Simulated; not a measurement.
**Single-point calculation of Cu$_{3}$N (charge −6)**

Cu$_{3}$N (Pm-3m, 4 atoms in the cell, total charge −6), computed with DFT, PBE, plane waves, PAW, no spin polarisation.

The structure derives from an entry of the Crystallography Open Database. Some settings of this run were made unusual or wrong on purpose. Figures and captions count atoms from 1; the log counts them from 0 in places.

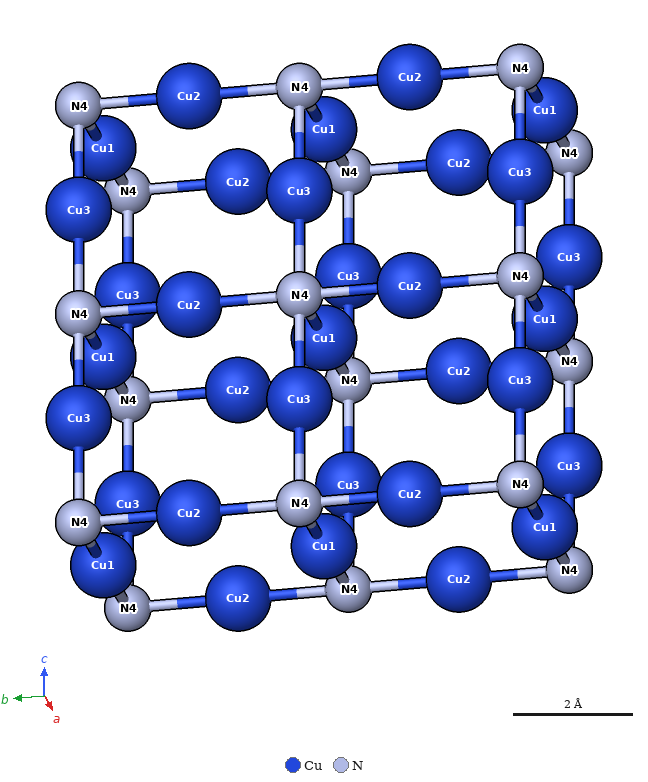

Figure 1. The input geometry (ball-and-stick view of the cell of the calculation, repeated 1 × 2 × 2, seen at an oblique angle; atoms are numbered from 1 in the order of the input). An atom can appear more than once, as a periodic image. Near neighbours in the periodic cell (some may lie outside the picture): Cu has 2 N at 1.91 Å; N has 6 Cu at 1.91 Å.

Input file
```yaml
crystal:
  lattice:
    - [3.8139996071, 0.0, 0.0]
    - [0.0, 3.8139996071, 0.0]
    - [0.0, 0.0, 3.8139996071]
  atoms:
    - { symbol: Cu, position: [0.5, 0.0, 0.0] }
    - { symbol: Cu, position: [0.0, 0.5, 0.0] }
    - { symbol: Cu, position: [0.0, 0.0, 0.5] }
    - { symbol: "N", position: [0.0, 0.0, 0.0] }
basis:
  ecutwfc: 420
  ecutrho_ratio: 4
kpoints:
  mp_grid: { grid: [8, 8, 8] }
hamiltonian:
  xc: pbe
scf:
  occupations: { method: gaussian, width: 0.05 }
  max_iter: 80
output:
  forces: true
  stress: true
total_charge: -6
```

Machine: 4 threads of Arm Neoverse V2, 24 GiB of memory available, shared host.

Run as:
```bash
dft run input.yaml --threads 4 --pin off --max-ram 8192MiB --backend cpu --events-out ev --progress --plain --runs-dir out
```

The program's output
```
Engine: dft, aarch64-unknown-linux-gnu
Pseudopotentials: kind: paw
Pseudopotential: Cu, paw, valence charge 19, recommended cutoff 420 eV (normal), Cu.paw
Pseudopotential: N, paw, valence charge 5, recommended cutoff 420 eV (normal), N.paw
Functional definition: PBE
  parameter kappa = 0.804
  parameter beta = 0.06672455060314922
  exchange = pbe_x(kappa = kappa, mu = beta*pi^2/3)
  correlation = pbe_c(beta = beta)
Crystal: 4 atoms, lattice volume = 55.481 Å³
Basis set: ecut = 420 eV, 1045 PW (Γ), exchange–correlation on 54×54×54 points (8 copies of the dense FFT grid, shifted against one another)
Bands: 39, of which v1, the nominal top of the filled ones, is band 34 counted from 1 (33 counted from 0)
Symmetry: 48 space group operations
Space group: Pm-3m (ITA 221), of the structure as read, at distance tolerance 3.8e-5 Å
k-points: 35 of 512
Non-local potential: Cu, projectors of the file, l = 0: 3, l = 1: 2, l = 2: 3, l = 3: 1
Non-local potential: N, projectors of the file, l = 0: 2, l = 1: 2, l = 2: 1
PAW form: soft (Blöchl's): semilocal exchange-correlation on the pseudo side does not see the compensation charge
PAW one-centre angular grid: Cu, 590 points (default); XC on 64 Gauss nodes
PAW one-centre angular grid: N, 110 points (default); XC on 64 Gauss nodes
Initial density: superposition of atomic densities (neutral atoms scaled as one to the charged cell's electrons: chi_scale 0, normalization atom), corrected by the library's trained network
Initial wavefunctions: pseudopotential atomic-orbital guess
Functional: x = pbe(κ = 0.804, μ = 0.2195149727645171), c = pbe(β = 0.06672455060314922)
SCF iter   1: F=—  HF=-20503.234047 eV  |F-HF|=—  |Δ(HF+E_count)|=         —  Δρ=2.37e0  dr2=2.25e3  ethr=1.77e-3  ⟨swp⟩=9.0  Hψ=14385  notcnv=0  defer=12
automatic band count: the SCF goes on with 44 bands, as 39 were too few: the levels above may hold too much charge
preconditioner: auto → LDOS  [metal: Δε(μ)=0.028 eV  Ē_g=14.006 eV  σ=0.050 eV  W_gap=0.30  n_scr=18 (ndim 8)  ℏωp=33.1 eV  f_vac=0.125  D(μ)=5.79/eV (n_scr^D=80)  β→1.0]
SCF iter   2: F=—  HF=-20948.098940 eV  |F-HF|=—  |Δ(HF+E_count)|=    4.45e2  Δρ=1.98e0  dr2=1.03e3  ethr=1.77e-3  ⟨swp⟩=7.2  Hψ=8435  notcnv=0  defer=132
preconditioner: auto → none  [metal: Δε(μ)=0.047 eV  Ē_g=15.871 eV  σ=0.050 eV  W_gap=0.41  n_scr=18 (ndim 8)  ℏωp=17.3 eV  f_vac=0.255  D(μ)=0.70/eV (n_scr^D=0)  β→0.5]
SCF iter   3: F=—  HF=-20285.570448 eV  |F-HF|=—  |Δ(HF+E_count)|=    6.63e2  Δρ=9.54e-1  dr2=2.94e2  ethr=1.77e-3  ⟨swp⟩=6.3  Hψ=5138  notcnv=0  defer=122
SCF iter   4: F=—  HF=-20183.016888 eV  |F-HF|=—  |Δ(HF+E_count)|=    1.03e2  Δρ=3.54e-1  dr2=5.63e1  ethr=1.77e-3  ⟨swp⟩=5.4  Hψ=5448  notcnv=0  defer=130
SCF iter   5: F=—  HF=-20177.021754 eV  |F-HF|=—  |Δ(HF+E_count)|=    6.00e0  Δρ=2.62e-1  dr2=2.81e1  ethr=1.77e-3  ⟨swp⟩=4.4  Hψ=3197  notcnv=0  defer=127
SCF iter   6: F=—  HF=-20174.662896 eV  |F-HF|=—  |Δ(HF+E_count)|=    2.36e0  Δρ=2.73e-2  dr2=4.77e-1  ethr=1.77e-3  ⟨swp⟩=4.9  Hψ=3992  notcnv=0  defer=139
SCF iter   7: F=—  HF=-20180.729544 eV  |F-HF|=—  |Δ(HF+E_count)|=    6.07e0  Δρ=2.67e-1  dr2=2.83e1  ethr=7.02e-4  ⟨swp⟩=4.6  Hψ=4132  notcnv=0  defer=139  recentre
SCF iter   8: F=—  HF=-20175.421063 eV  |F-HF|=—  |Δ(HF+E_count)|=    5.31e0  Δρ=2.68e-2  dr2=4.44e-1  ethr=7.02e-4  ⟨swp⟩=4.3  Hψ=3935  notcnv=0  defer=138
SCF iter   9: F=—  HF=-20175.504858 eV  |F-HF|=—  |Δ(HF+E_count)|=   8.38e-2  Δρ=4.84e-2  dr2=9.46e-1  ethr=6.52e-4  ⟨swp⟩=2.0  Hψ=2525  notcnv=0  defer=138  recentre
SCF iter  10: F=—  HF=-20175.334164 eV  |F-HF|=—  |Δ(HF+E_count)|=   1.71e-1  Δρ=2.20e-2  dr2=1.54e-1  ethr=6.52e-4  ⟨swp⟩=3.5  Hψ=2571  notcnv=0  defer=138
SCF iter  11: F=—  HF=-20175.296086 eV  |F-HF|=—  |Δ(HF+E_count)|=   3.81e-2  Δρ=4.19e-3  dr2=5.60e-3  ethr=2.27e-4  ⟨swp⟩=2.1  Hψ=2541  notcnv=0  defer=134
SCF iter  12: F=—  HF=-20175.294751 eV  |F-HF|=—  |Δ(HF+E_count)|=   1.34e-3  Δρ=9.90e-4  dr2=3.35e-4  ethr=8.24e-6  ⟨swp⟩=2.0  Hψ=1910  notcnv=0  defer=134
SCF iter  13: F=—  HF=-20175.294679 eV  |F-HF|=—  |Δ(HF+E_count)|=   7.16e-5  Δρ=7.08e-5  dr2=2.90e-6  ethr=4.93e-7  ⟨swp⟩=2.0  Hψ=1982  notcnv=0  defer=134
SCF iter  14: F=—  HF=-20175.294602 eV  |F-HF|=—  |Δ(HF+E_count)|=   7.67e-5  Δρ=8.53e-5  dr2=2.73e-6  ethr=4.26e-9  ⟨swp⟩=2.0  Hψ=2174  notcnv=0  defer=134
SCF iter  15: F=-20175.294602 eV  HF=-20175.294602 eV  |F-HF|=3.47e-9  |Δ(HF+E_count)|=   6.33e-7  Δρ=4.82e-6  dr2=9.04e-9  ethr=1.47e-10  ⟨swp⟩=10.0  Hψ=8600  notcnv=0
SCF 1 converged in 15 iterations: F = -20175.294602 eV  dr2 = 9.04e-9
  greatest PAW one-centre occupation: 1.000 electrons in one spin orbital (limit 2), on the Cu atom at site 2 (counted from 0), in its partial waves of l = 1
```

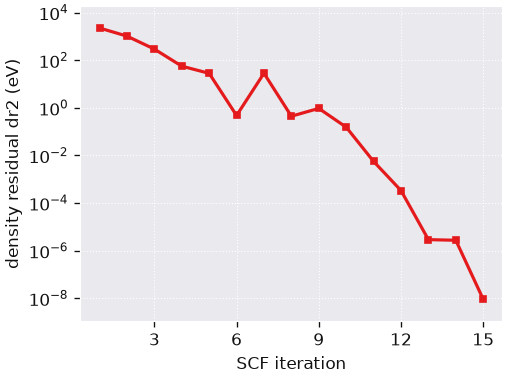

Figure 2. Convergence of the self-consistent field: density residual dr2 against the SCF iteration. The residual falls unevenly and jumps up by a factor of two or more 2 times on the way down.

```
SCF converged after 15 iterations
Free energy (F): -20175.294602 eV
Harris-Foulkes:  -20175.294602 eV  (|F-HF|=3.47e-9)
Internal energy: -20175.292680 eV  (E = F + TS)
E sigma→0 (E₀):  -20175.293641 eV
Entropy (-TS):   -0.001921 eV (-0.480 meV/atom)
Fermi energy:    15.448649 eV
--- Per-component energies (eV) ---
  E_band       = -1283.910900
  E_kinetic    = 1122.434321
  E_local      = -15515.289757  (includes V_loc(G=0)·N_el)
  E_nonlocal   = 1311.114758
  E_hartree    = 6886.424798
  E_xc         = -384.086613
  E_vxc        = -495.890503  (∫ρ·V_xc dr)
  E_paw        = -5176.309838  (= ΣΔE_a)
  E_vpaw       = -1479.117623  (= ΣTr[D̂ρ^β])
  E_aug_tail   = 0.000940  (compensation charges beyond the density's cutoff)
  E_ewald      = -8419.581290
  E_smearing   = -0.001921  (= −TS)
  E_closure    = -0.000000  (closes the sum)
  E_deformation_potential = -98.777591  (in the stress; not in F)
  Σ components = -20175.294602   (vs F -20175.294602, Δ=0.00e0)
--- Forces (eV/Å), atoms counted from 1 ---
  atom   1  Cu     0.00000000    -0.00000000     0.00000000
  atom   2  Cu     0.00000000    -0.00000000    -0.00000000
  atom   3  Cu     0.00000000     0.00000000    -0.00000000
  atom   4  N     -0.00000000     0.00000000    -0.00000000
  max |Σ_I F_I| component: 1.02e-28 eV/Å
--- Stress (GPa, compression-positive) ---
       37.171681       0.000000       0.000000
       -0.000000      37.171681       0.000000
        0.000000       0.000000      37.171681
  P = ⅓ Tr σ = 37.1717 GPa (371.717 kbar)
```

Outcome

| quantity | value |
| --- | --- |
| outcome | converged |
| space group (tolerance 0.01 Å) | Pm-3m (221) |
| electrons treated | 68 |
| free energy | −20175.2946 eV |
| Fermi energy | 15.449 eV |
| pressure | 37.17 GPa |
| largest force (length of the vector) | under 0.001 eV/Å |
| wall time | 3.1 s (CPU time 11 s) |
| peak memory | 0.39 GiB |

Diagnosis

This input holds a deliberate fault: a charge that the system can't hold (`total_charge`). The cell cannot bind or give up so many electrons; the background charge dominates. The program still converged, but the numbers can't be taken as results for the intended system. The cell is charged and computed with a neutralising background, so its energy and pressure depend on the cell and aren't those of a real crystal.
